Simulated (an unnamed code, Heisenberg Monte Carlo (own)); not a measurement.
## MnCu2SnS4: checking a spin model with pencil and paper

Given the computed couplings of MnCu2SnS4, work out by hand what they imply, and check the program's own numbers.

Program: the unnamed code. Level of theory: PBEsol with U = 4.8 eV on Cu d and U = 3.2 eV on Mn d; plane-wave spin-polarised DFT, collinear, default PAW files, exchange couplings from one run's states. Results are calculated unless marked as measured.

In doubt: couplings from runs with rigid moments are approximate, which bears on exchange couplings and what follows from them.

## (1) Starting point

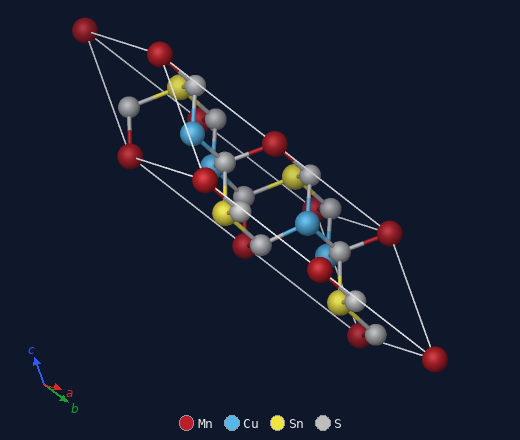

The cell as given, slightly off an axis (manganese red, copper blue, tin yellow, sulfur light grey). Bonds to atoms that aren't drawn are left out. Some periodic images of atoms are drawn too.

## (2) The couplings

The input, input.yaml:

```yaml
crystal:
  lattice:
    - [-2.753128, 2.753128, 5.417614]
    - [5.506256, -5.506256, 10.835228]
    - [2.753128, 2.753128, -5.417614]
  atoms:
    - { symbol: Mn, position: [0.0, 0.0, 0.0], spin: 4.2 }
    - { symbol: Mn, position: [0.0, 0.5, 0.0], spin: -4.2 }
    - { symbol: Cu, position: [0.75, 0.125, 0.5] }
    - { symbol: Cu, position: [0.75, 0.625, 0.5] }
    - { symbol: Cu, position: [0.25, 0.375, 0.5] }
    - { symbol: Cu, position: [0.25, 0.875, 0.5] }
    - { symbol: Sn, position: [0.5, 0.25, 0.0] }
    - { symbol: Sn, position: [0.5, 0.75, 0.0] }
    - { symbol: S, position: [0.379198, 0.44499, 0.0] }
    - { symbol: S, position: [0.379198, 0.94499, 0.0] }
    - { symbol: S, position: [0.88998, 0.189599, 0.0] }
    - { symbol: S, position: [0.88998, 0.689599, 0.0] }
    - { symbol: S, position: [0.620802, 0.310401, 0.510782] }
    - { symbol: S, position: [0.620802, 0.810401, 0.510782] }
    - { symbol: S, position: [0.11002, 0.05501, 0.489218] }
    - { symbol: S, position: [0.11002, 0.55501, 0.489218] }
magnetization:
  spin_polarized: true
kpoints:
  mp_grid: { grid: [6, 3, 6] }
  band_path:
    path:
      - [0.0, 0.0, 0.0]
      - [-0.3145619587, 0.6291239175, -0.3145619587]
      - [-0.6854380413, -0.6291239175, 0.3145619587]
      - [-0.5, -1.0, 0.5]
      - [0.0, 0.0, 0.0]
      - [-0.5, -0.5, 0.5]
      - [-0.7177190206, -0.0645619587, 0.2822809794]
    npoints: 11
hamiltonian:
  xc: pbesol
  hubbard:
    sites:
      - { species: Cu, l: d, u_eff: 4.8, starting_ns: occupation_matrices }
      - { species: Mn, l: d, u_eff: 3.2, starting_ns: occupation_matrices }
    projectors: ortho-atomic
scf:
  occupations: { method: fermi_dirac, width: 0.05 }
  lower_state_search: "off"
output:
  write_bands: true
  eigenstates:
    nscf_kmesh: { grid: [6, 3, 6] }
    top_band: c182
    exchange_couplings: { magnetic: [{ species: Mn }], moments: rigid }
checkpoint:
  read: ground.run
```

Launch:

```sh
$ dft run input.yaml --threads 4 --pin off --max-ram 8192MiB --backend cpu --events-out ev --progress --plain --runs-dir out
```

Numbers of over 12 decimals in the logs are rounded to 6 here.

Output:

```text
[...]
k-point 0 ↑: bands = [... 87 lower, 6.5435, 7.4430, 7.4577, 7.5296, 8.0727, 9.4045, 9.7624, 10.0777, ... 20 higher]
  k-point 1 ↑: bands = [... 87 lower, 6.7369, 6.9602, 7.2356, 7.4218, 8.7042, 9.0038, 9.9439, 10.1959, ... 20 higher]
  k-point 2 ↑: bands = [... 87 lower, 6.6761, 6.8727, 7.0007, 7.2400, 8.8051, 9.0429, 10.1080, 10.2334, ... 20 higher]
  k-point 33 ↓: bands = [... 87 lower, 6.4450, 6.6341, 6.8437, 7.2221, 8.8614, 9.3020, 9.6682, 9.8564, ... 20 higher]
Occupation matrices written to <dir>
[key lines of the parts left out:]
SCF converged after 12 iterations
Magnetization: -0.0000 μB (91.0000 up, 91.0000 down)
Free energy (F): -53074.254983 eV
Fermi energy:    7.835738 eV
```

It took 13 min on 4 threads of Arm Neoverse V1, shared host; peak memory 5.1 GiB.

This run about the antiferromagnetic state, at rigid moments, gave the couplings below. The convention is E = −Σ J_ij e_i·e_j over ordered pairs of unit vectors, so every pair counts twice and J > 0 favours parallel moments. The Mn atoms that carry the moments see the same couplings, so one of them stands for all; s is +1 for neighbours whose moment is parallel in this state and −1 for opposed ones.

```
distance (Å)  neighbours z   s  J (meV)
        5.51             2  +1   -0.408
        5.51             2  -1   -0.409
        6.67             4  +1  -0.0446
        6.67             4  -1  -0.0486
        7.79             4  -1   -0.891
       10.25             8  +1  -0.0896
       10.25             8  -1  -0.0892
```

Shells beyond 10.25 Å are left out: from this cut on the running sum stays, over the next shells, within 2.5 % of the sum out to 10.8 Å, so closeness to the program's value is partly built in; the exercise shows the formula.

## (3) The molecular field

In mean field each spin sees h = 2 J₀ m along its own direction, with J₀ = Σ z s J (the 2 comes from counting each pair twice). For classical unit spins m = coth x − 1/x with x = h/k_BT, which is x/3 for small x, so order sets in at k_BT = 2 J₀/3.

| distance (Å) | z × s × J | term (meV) | running J₀ (meV) | 2 J₀/3k_B (K) |
| --- | --- | --- | --- | --- |
| 5.51 | 2 × (+1) × (-0.408) | -0.816 | -0.816 | -6.31 |
| 5.51 | 2 × (-1) × (-0.409) | 0.818 | 0.00200 | 0.0155 |
| 6.67 | 4 × (+1) × (-0.0446) | -0.178 | -0.176 | -1.36 |
| 6.67 | 4 × (-1) × (-0.0486) | 0.194 | 0.0180 | 0.139 |
| 7.79 | 4 × (-1) × (-0.891) | 3.56 | 3.58 | 27.7 |
| 10.25 | 8 × (+1) × (-0.0896) | -0.717 | 2.87 | 22.2 |
| 10.25 | 8 × (-1) × (-0.0892) | 0.714 | 3.58 | 27.7 |

With k_B = 0.08617 meV/K: T = 2 × 3.579 / (3 × 0.08617) = 27.7 K. The program, summing all shells, gives 27.8 K.

## (4) What came out

| Property | Result |
| --- | --- |
| J₀ from the table | 3.58 meV |
| mean-field temperature by hand | 27.7 K |
| mean-field temperature of the program | 27.8 K |

**Reading.** The table gives J₀ = 3.58 meV and a mean-field temperature of 27.7 K, 0.36 % from the program's value. Summed by distance, the neighbours at 7.79 Å support the order most, with 3.56 meV. The negative terms, 3 of 7, work against the order and lower J₀ by 1.71 meV together. Fluctuations lower the estimate: 14.4 K by Monte Carlo (own code), smoothed heat-capacity peak and 10.6 K by its susceptibility peak, against 27.8 K in mean field.

To bear in mind: In sibling runs with other settings (the functional; 1 of 1 at rigid moments) this order has 32.2 K in mean field. This exercise is set only for crystals whose listed pairs give the program's mean-field value within 4 %, so that agreement is no test of the method. Temperatures are for classical spins of fixed length. Couplings at rigid moments can miss size and sign. The cell is a computed entry of a database, at its computed volume; whether it is the phase that this substance takes at low temperature was not checked, so the results belong to this structure alone. The program's own search for lower states was off in the run that this rests on.

[Logs and program files are shortened in this print: banners, set-up blocks, solver, clock and traceback lines can be left out without a mark of their own.]

[Logs are printed without paths, hosts, clocks, repeated set-up lines and the standing remarks that a program may print on its own settings, such as how far it seeks lower states.]

[Hosts, paths, dates, database ids (printed as entryN), source tags and the programs' standing remarks are cut or masked in the printed files.]

[Where a cell is said to come from a database of computed structures, the database is the Materials Project.]
